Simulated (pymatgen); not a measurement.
# X-ray powder lines of CaZn₂Sb₂

CaZn₂Sb₂ (space group P3̄m1, No. 164); a = 4.441 Å and c = 7.464 Å. What is shown is a simulation from the crystal structure: Co Kα radiation (1.7903 Å), from 10° to 70°, kinematic theory, B factors of 1.2 to 1.9 Å². Lines under 0.5 % of the strongest are left out.

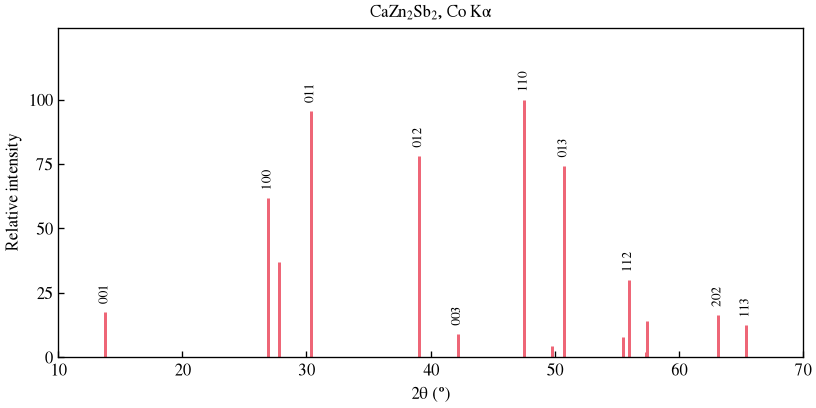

The strongest line is (110) at 2θ = 47.55°, which by Bragg's law belongs to a spacing of 2.220 Å. The next strongest, (011) at 30.36°, reaches 95 % of it. The lines (001), (002) and (003) are orders of reflection by the same planes, stacked along the long c axis. Seven lines reach a fifth of the strongest: (100), (002), (011), (012), (110), (013) and (112).

The run (pymatgen, X-ray powder pattern, CaZn2Sb2) took 1.4 s on 1 thread of Arm Neoverse V1, shared host.
